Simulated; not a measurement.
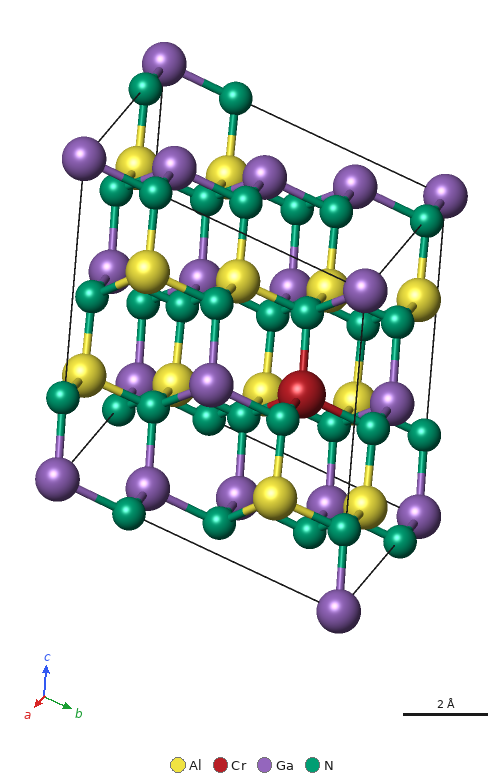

Fig. 1: The input geometry (ball-and-stick view of the cell of the calculation, seen slightly off an axis). An atom can appear more than once, as a periodic image.

**Geometry relaxation, with input and output: Al8CrGa7N16 (part 1 of 3)**

Al8CrGa7N16 (defect cell, 32 atoms in the cell), computed with DFT PBE, scalar-relativistic, plane waves, PAW, spin-polarised.

The structure derives from a Materials Project entry. It belongs to a series of runs on one base structure; here: Cr on a Ga site (a), charge +0, atoms relaxed at the host's cell. Figures and captions count atoms from 1; the log counts them from 0 in places.

## Input
```yaml
crystal:
  lattice:
    - [-6.3365469572, 0.0, -4.4631407452]
    - [6.3365469572, 0.0, -4.4631407452]
    - [0.0, -6.3365469572, 4.4631407452]
  atoms:
    - { symbol: Al, position: [1.0, 0.75, 0.25] }
    - { symbol: Al, position: [0.25, 0.0, 0.75] }
    - { symbol: Al, position: [0.25, 0.5, 0.25] }
    - { symbol: Al, position: [0.75, 0.0, 0.25] }
    - { symbol: Al, position: [1.0, 0.25, 0.75] }
    - { symbol: Al, position: [0.5, 0.75, 0.75] }
    - { symbol: Al, position: [0.5, 0.25, 0.25] }
    - { symbol: Al, position: [0.75, 0.5, 0.75] }
    - { symbol: Cr, position: [0.75, 0.75, 0.5], spin: 3.0 }
    - { symbol: Ga, position: [0.0, 0.0, 0.0] }
    - { symbol: Ga, position: [0.0, 0.5, 0.5] }
    - { symbol: Ga, position: [0.5, 0.0, 0.5] }
    - { symbol: Ga, position: [0.75, 0.25, 0.0] }
    - { symbol: Ga, position: [0.25, 0.75, 0.0] }
    - { symbol: Ga, position: [0.25, 0.25, 0.5] }
    - { symbol: Ga, position: [0.5, 0.5, 0.0] }
    - { symbol: "N", position: [0.0058625417, 0.7558625417, 0.5] }
    - { symbol: "N", position: [0.2558625417, 0.0058625417, 0.0] }
    - { symbol: "N", position: [0.2558625417, 0.5058625417, 0.5] }
    - { symbol: "N", position: [0.7558625417, 0.0058625417, 0.5] }
    - { symbol: "N", position: [0.0058625417, 0.2558625417, 0.0] }
    - { symbol: "N", position: [0.5058625417, 0.7558625417, 0.0] }
    - { symbol: "N", position: [0.5058625417, 0.2558625417, 0.5] }
    - { symbol: "N", position: [0.7558625417, 0.5058625417, 0.0] }
    - { symbol: "N", position: [0.9941374583, 0.9941374583, 0.25] }
    - { symbol: "N", position: [0.2441374583, 0.2441374583, 0.75] }
    - { symbol: "N", position: [0.2441374583, 0.7441374583, 0.25] }
    - { symbol: "N", position: [0.7441374583, 0.2441374583, 0.25] }
    - { symbol: "N", position: [0.9941374583, 0.4941374583, 0.75] }
    - { symbol: "N", position: [0.4941374583, 0.9941374583, 0.75] }
    - { symbol: "N", position: [0.4941374583, 0.4941374583, 0.25] }
    - { symbol: "N", position: [0.7441374583, 0.7441374583, 0.75] }
  host:
    lattice:
      - [3.1682734786, 0.0, 0.0]
      - [0.0, 3.1682734786, 0.0]
      - [0.0, 0.0, 4.4631407452]
    atoms:
      - { symbol: Al, position: [0.5, 0.5, 0.5] }
      - { symbol: Ga, position: [0.0, 0.0, 0.0] }
      - { symbol: "N", position: [0.5, 0.0, 0.7382749166] }
      - { symbol: "N", position: [0.0, 0.5, 0.2617250834] }
basis:
  ecutwfc: 420
  xc_grid: 2
kpoints:
  mp_grid: { grid: [1, 1, 1], shift: [0.0, 0.0, 0.0] }
hamiltonian:
  xc: pbe
scf:
  occupations: { method: gaussian, width: 0.01 }
output:
  forces: true
  stress: false
  eigenvalues: true
  populations: true
  charged_corrections:
    defect_position: [0.75, 0.75, 0.5]
    epsilon: [[9.6244, 0.0, 0.0], [0.0, 9.6244, 0.0], [0.0, 0.0, 9.6691]]
magnetization:
  spin_polarized: true
relax:
  adjacent_minimum: "off"
  f_tol: 0.025
  max_steps: 45
```

Run on 4 threads of Arm Neoverse V2, 24 GiB of memory available, shared host.

Launch command:
```bash
dft run input.yaml --threads 4 --pin off --max-ram 10240MiB --backend cpu --events-out ev --progress --plain --runs-dir out
```

## What the program printed
```
Engine: dft, aarch64-unknown-linux-gnu
Pseudopotentials: kind: paw
Pseudopotential: Al, paw, valence charge 3, recommended cutoff 420 eV (normal), Al.paw
Pseudopotential: Cr, paw, valence charge 14, recommended cutoff 420 eV (normal), Cr.paw
Pseudopotential: Ga, paw, valence charge 13, recommended cutoff 420 eV (normal), Ga.paw
Pseudopotential: N, paw, valence charge 5, recommended cutoff 420 eV (normal), N.paw
Functional definition: PBE
  parameter kappa = 0.804
  parameter beta = 0.06672455060314922
  exchange = pbe_x(kappa = kappa, mu = beta*pi^2/3)
  correlation = pbe_c(beta = beta)
Crystal: 32 atoms, lattice volume = 358.407 Å³
Basis set: ecut = 420 eV, 6979 PW (Γ), exchange–correlation on 108×108×108 points (8 copies of the dense FFT grid, shifted against one another)
Bands: 138, of which v1, the nominal top of the filled ones, is band 105 counted from 1 (104 counted from 0)
Symmetry: 8 space group operations
Space group: I-42m (ITA 121), of the structure as read, at distance tolerance 7.1e-5 Å
Magnetic group: BNS 121.327 (UNI 987), of the structure as read, at distance tolerance 7.1e-5 Å
k-points: 1
Non-local potential: Al, projectors of the file, l = 0: 2, l = 1: 2, l = 2: 1
Non-local potential: Cr, projectors of the file, l = 0: 3, l = 1: 2, l = 2: 3, l = 3: 1
Non-local potential: Ga, projectors of the file, l = 0: 2, l = 1: 2, l = 2: 3, l = 3: 1
Non-local potential: N, projectors of the file, l = 0: 2, l = 1: 2, l = 2: 1
PAW form: soft (Blöchl's): semilocal exchange-correlation on the pseudo side does not see the compensation charge
PAW one-centre angular grid: Al, 110 points (default); XC on 64 Gauss nodes
PAW one-centre angular grid: Cr, 590 points (default); XC on 64 Gauss nodes
PAW one-centre angular grid: Ga, 590 points (default); XC on 64 Gauss nodes
PAW one-centre angular grid: N, 110 points (default); XC on 64 Gauss nodes
Initial density: superposition of atomic densities (chi_scale 0.1, normalization cell, long waves kept (reshape's long-wave potential 0.07 eV rms))
Starting moments: Σ|m| = 3 μB on 1 of 32 sites
Initial wavefunctions: pseudopotential atomic-orbital guess
Functional: x = pbe(κ = 0.804, μ = 0.2195149727645171), c = pbe(β = 0.06672455060314922)
SCF iter   1: F=—  HF=-40343.884156 eV  |F-HF|=—  |Δ(HF+E_count)|=         —  Δρ=6.02e-2 (↑6.02e-2 ↓6.00e-2)  dr2=5.43e1  dr2_m=2.55e-1  M=3.000 μB ∫|m|=3.181 μB  β_m=0.30  ethr=3.10e-3  ⟨swp⟩=6.0  Hψ=1068  notcnv=0  defer=5
Mixer restart at iter 1: flushing history
preconditioner: auto → Resta (q_TF=auto, 2.494 Å⁻¹)  ε∞=4.2  [insulator: Δε(μ)=0.133 eV  Ē_g=15.432 eV  σ=0.010 eV  W_gap=1.00  n_scr=86 (ndim 8)  ℏωp=27.8 eV  f_vac=0.000  D(μ)=0.00/eV (n_scr^D=0)  ε∞_Penn≈4.2]
spin=Collinear: Resta preconditioning applied to the charge; magnetization (m = ρ↑ − ρ↓) channel mixes plain (no charge-response kernel on spin).
SCF iter   2: F=—  HF=-40332.412568 eV  |F-HF|=—  |Δ(HF+E_count)|=    1.15e1  Δρ=3.28e-2 (↑3.28e-2 ↓3.24e-2)  dr2=1.47e1  dr2_m=1.28e-1  M=3.000 μB ∫|m|=3.242 μB  β_m=0.45  ethr=3.10e-3  ⟨swp⟩=2.0  Hψ=516  notcnv=0  defer=52
SCF iter   3: F=—  HF=-40328.648931 eV  |F-HF|=—  |Δ(HF+E_count)|=    3.76e0  Δρ=1.27e-2 (↑1.27e-2 ↓1.26e-2)  dr2=1.37e0  dr2_m=1.39e-2  M=3.000 μB ∫|m|=3.309 μB  β_m=0.64  ethr=3.10e-3  ⟨swp⟩=2.0  Hψ=411  notcnv=0  defer=52
SCF iter   4: F=—  HF=-40328.523459 eV  |F-HF|=—  |Δ(HF+E_count)|=   1.25e-1  Δρ=5.26e-3 (↑5.26e-3 ↓3.50e-3)  dr2=2.46e-1  dr2_m=4.77e-3  M=3.000 μB ∫|m|=3.338 μB  β_m=0.57  ethr=6.56e-4  ⟨swp⟩=2.5  Hψ=520  notcnv=0  defer=52
SCF iter   5: F=—  HF=-40328.506108 eV  |F-HF|=—  |Δ(HF+E_count)|=         —  Δρ=1.54e-3 (↑1.54e-3 ↓1.23e-3)  dr2=1.48e-2  dr2_m=8.71e-4  M=3.000 μB ∫|m|=3.330 μB  β_m=0.57  ethr=1.18e-4  ⟨swp⟩=3.0  Hψ=532  notcnv=0  defer=52
Mixer restart at iter 5: flushing history
SCF iter   6: F=—  HF=-40328.513374 eV  |F-HF|=—  |Δ(HF+E_count)|=   7.27e-3  Δρ=7.46e-4 (↑7.27e-4 ↓7.46e-4)  dr2=5.14e-3  dr2_m=1.81e-5  M=3.000 μB ∫|m|=3.333 μB  β_m=0.74  ethr=7.10e-6  ⟨swp⟩=2.5  Hψ=505  notcnv=0  defer=52
SCF iter   7: F=—  HF=-40328.517103 eV  |F-HF|=—  |Δ(HF+E_count)|=   3.73e-3  Δρ=6.82e-4 (↑6.82e-4 ↓3.35e-4)  dr2=3.10e-3  dr2_m=1.74e-4  M=3.000 μB ∫|m|=3.331 μB  β_m=0.70  ethr=2.46e-6  ⟨swp⟩=2.5  Hψ=501  notcnv=0  defer=52
SCF iter   8: F=—  HF=-40328.517703 eV  |F-HF|=—  |Δ(HF+E_count)|=   6.00e-4  Δρ=8.81e-5 (↑8.81e-5 ↓6.50e-5)  dr2=6.83e-5  dr2_m=2.31e-6  M=3.000 μB ∫|m|=3.333 μB  β_m=0.85  ethr=1.49e-6  ⟨swp⟩=2.0  Hψ=500  notcnv=0  defer=52
SCF iter   9: F=—  HF=-40328.517756 eV  |F-HF|=—  |Δ(HF+E_count)|=   5.27e-5  Δρ=2.14e-5 (↑2.07e-5 ↓2.14e-5)  dr2=6.39e-6  dr2_m=5.06e-8  M=3.000 μB ∫|m|=3.333 μB  β_m=0.80  ethr=3.27e-8  ⟨swp⟩=2.0  Hψ=496  notcnv=0  defer=52
SCF iter  10: F=-40328.517754 eV  HF=-40328.517755 eV  |F-HF|=6.32e-7  |Δ(HF+E_count)|=   9.58e-7  Δρ=7.06e-6 (↑7.06e-6 ↓6.59e-6)  dr2=5.79e-7  dr2_m=2.61e-9  M=3.000 μB ∫|m|=3.333 μB  ethr=3.06e-9  ⟨swp⟩=10.0  Hψ=1501  notcnv=0
SCF 1 converged in 10 iterations: F = -40328.517754 eV  dr2 = 5.79e-7
  greatest PAW one-centre occupation: 1.000 electrons in one spin orbital (limit 2), on the Cr atom at site 8 (counted from 0), in its partial waves of l = 0
relax step   1: F+E_penalty+E_count = -40328.51775410 eV  Δ(F+E_penalty+E_count) = +0.000e0 eV  max|allowed force component| = 6.865e-1 eV/Å  Δτ_max = 0.0000 Å  (10 SCF iters, dr2 threshold 1.56e-5 eV, accepted)
Initial density: handed on by an earlier stage of this run
Starting moments: Σ|m| = 3 μB on 1 of 32 sites; this step starts from the density that it was given
Initial wavefunctions: those handed on with the density
iter 1 solved again at ethr=2.81e-5 eV; its pass at ethr=3.10e-3 eV (dr2=5.87e-2 eV) is discarded
SCF iter   1: F=—  HF=-40328.634010 eV  |F-HF|=—  |Δ(HF+E_count)|=         —  Δρ=3.00e-3 (↑3.00e-3 ↓3.00e-3)  dr2=6.05e-2  dr2_m=5.98e-4  M=3.000 μB ∫|m|=3.329 μB  β_m=0.65  ethr=2.81e-5  ⟨swp⟩=2.0  Hψ=829  notcnv=0  defer=52
preconditioner: auto → Resta (q_TF=auto, 2.494 Å⁻¹)  ε∞=4.6  [insulator: Δε(μ)=0.597 eV  Ē_g=14.676 eV  σ=0.010 eV  W_gap=1.00  n_scr=86 (ndim 8)  ℏωp=27.8 eV  f_vac=0.000  D(μ)=0.00/eV (n_scr^D=0)  ε∞_Penn≈4.6]
spin=Collinear: Resta preconditioning applied to the charge; magnetization (m = ρ↑ − ρ↓) channel mixes plain (no charge-response kernel on spin).
SCF iter   2: F=—  HF=-40328.621116 eV  |F-HF|=—  |Δ(HF+E_count)|=   1.29e-2  Δρ=1.14e-3 (↑1.14e-3 ↓1.14e-3)  dr2=1.09e-2  dr2_m=1.27e-4  M=3.000 μB ∫|m|=3.330 μB  β_m=0.61  ethr=2.81e-5  ⟨swp⟩=2.0  Hψ=362  notcnv=0  defer=52
SCF iter   3: F=—  HF=-40328.620553 eV  |F-HF|=—  |Δ(HF+E_count)|=   5.63e-4  Δρ=3.75e-4 (↑3.75e-4 ↓3.73e-4)  dr2=1.61e-3  dr2_m=2.35e-5  M=3.000 μB ∫|m|=3.329 μB  β_m=0.61  ethr=5.23e-6  ⟨swp⟩=2.0  Hψ=444  notcnv=0  defer=52
SCF iter   4: F=—  HF=-40328.620579 eV  |F-HF|=—  |Δ(HF+E_count)|=   2.58e-5  Δρ=1.35e-4 (↑1.32e-4 ↓1.35e-4)  dr2=2.13e-4  dr2_m=1.67e-6  M=3.000 μB ∫|m|=3.329 μB  β_m=0.81  ethr=7.71e-7  ⟨swp⟩=2.0  Hψ=371  notcnv=0  defer=52
SCF iter   5: F=—  HF=-40328.620585 eV  |F-HF|=—  |Δ(HF+E_count)|=   5.97e-6  Δρ=3.23e-5 (↑3.18e-5 ↓3.23e-5)  dr2=1.15e-5  dr2_m=1.14e-7  M=3.000 μB ∫|m|=3.328 μB  β_m=0.71  ethr=1.02e-7  ⟨swp⟩=2.0  Hψ=467  notcnv=0  defer=52
SCF iter   6: F=-40328.620564 eV  HF=-40328.620580 eV  |F-HF|=1.60e-5  |Δ(HF+E_count)|=   4.31e-6  Δρ=4.69e-5 (↑4.69e-5 ↓2.24e-5)  dr2=1.81e-5  dr2_m=6.13e-7  M=3.000 μB ∫|m|=3.328 μB  ethr=5.50e-9  ⟨swp⟩=9.0  Hψ=1320  notcnv=0
SCF 2 converged in 6 iterations: F = -40328.620564 eV  dr2 = 1.81e-5
relax step   2: F+E_penalty+E_count = -40328.62056426 eV  Δ(F+E_penalty+E_count) = -1.028e-1 eV  max|allowed force component| = 3.423e-1 eV/Å  Δτ_max = 0.0485 Å  (6 SCF iters, dr2 threshold 2.95e-5 eV, accepted)
SCF iter   1: F=—  HF=-40328.643132 eV  |F-HF|=—  |Δ(HF+E_count)|=         —  Δρ=1.32e-3 (↑1.32e-3 ↓1.14e-3)  dr2=1.39e-2  dr2_m=7.84e-4  M=3.000 μB ∫|m|=3.319 μB  β_m=0.65  ethr=4.73e-5  ⟨swp⟩=3.0  Hψ=565  notcnv=0  defer=52
preconditioner: auto → Resta (q_TF=auto, 2.494 Å⁻¹)  ε∞=4.6  [insulator: Δε(μ)=0.689 eV  Ē_g=14.675 eV  σ=0.010 eV  W_gap=1.00  n_scr=86 (ndim 8)  ℏωp=27.8 eV  f_vac=0.000  D(μ)=0.00/eV (n_scr^D=0)  ε∞_Penn≈4.6]
spin=Collinear: Resta preconditioning applied to the charge; magnetization (m = ρ↑ − ρ↓) channel mixes plain (no charge-response kernel on spin).
SCF iter   2: F=—  HF=-40328.639402 eV  |F-HF|=—  |Δ(HF+E_count)|=   3.73e-3  Δρ=4.31e-4 (↑4.16e-4 ↓4.31e-4)  dr2=2.50e-3  dr2_m=2.05e-5  M=3.000 μB ∫|m|=3.321 μB  β_m=0.57  ethr=6.66e-6  ⟨swp⟩=2.0  Hψ=471  notcnv=0  defer=52
SCF iter   3: F=—  HF=-40328.639447 eV  |F-HF|=—  |Δ(HF+E_count)|=   4.55e-5  Δρ=1.82e-4 (↑1.70e-4 ↓1.82e-4)  dr2=3.99e-4  dr2_m=1.68e-5  M=3.000 μB ∫|m|=3.321 μB  β_m=0.63  ethr=1.20e-6  ⟨swp⟩=2.0  Hψ=498  notcnv=0  defer=52
SCF iter   4: F=—  HF=-40328.639550 eV  |F-HF|=—  |Δ(HF+E_count)|=   1.03e-4  Δρ=6.98e-5 (↑6.15e-5 ↓6.98e-5)  dr2=9.26e-5  dr2_m=6.73e-7  M=3.000 μB ∫|m|=3.320 μB  β_m=0.81  ethr=1.91e-7  ⟨swp⟩=2.0  Hψ=404  notcnv=0  defer=52
SCF iter   5: F=—  HF=-40328.639557 eV  |F-HF|=—  |Δ(HF+E_count)|=   6.92e-6  Δρ=2.50e-5 (↑2.50e-5 ↓2.41e-5)  dr2=6.57e-6  dr2_m=2.66e-7  M=3.000 μB ∫|m|=3.320 μB  β_m=0.79  ethr=4.43e-8  ⟨swp⟩=2.0  Hψ=479  notcnv=0  defer=52
SCF iter   6: F=—  HF=-40328.639555 eV  |F-HF|=—  |Δ(HF+E_count)|=   1.68e-6  Δρ=2.01e-5 (↑2.01e-5 ↓9.76e-6)  dr2=1.78e-6  dr2_m=2.26e-7  M=3.000 μB ∫|m|=3.320 μB  β_m=0.75  ethr=3.14e-9  ⟨swp⟩=2.0  Hψ=479  notcnv=0  defer=52
SCF iter   7: F=—  HF=-40328.639556 eV  |F-HF|=—  |Δ(HF+E_count)|=   1.21e-6  Δρ=8.25e-6 (↑8.25e-6 ↓3.80e-6)  dr2=4.94e-7  dr2_m=2.68e-8  M=3.000 μB ∫|m|=3.320 μB  β_m=0.85  ethr=8.51e-10  ⟨swp⟩=2.0  Hψ=482  notcnv=0  defer=52
SCF iter   8: F=-40328.639555 eV  HF=-40328.639557 eV  |F-HF|=2.24e-6  |Δ(HF+E_count)|=   8.94e-7  Δρ=1.24e-5 (↑1.24e-5 ↓7.95e-6)  dr2=2.37e-6  dr2_m=2.05e-8  M=3.000 μB ∫|m|=3.320 μB  ethr=2.37e-10  ⟨swp⟩=8.0  Hψ=1222  notcnv=0
SCF 3 converged in 8 iterations: F = -40328.639555 eV  dr2 = 2.37e-6
relax step   3: F+E_penalty+E_count = -40328.63955476 eV  Δ(F+E_penalty+E_count) = -1.899e-2 eV  max|allowed force component| = 7.306e-2 eV/Å  Δτ_max = 0.0210 Å  (8 SCF iters, dr2 threshold 7.32e-6 eV, accepted)
```
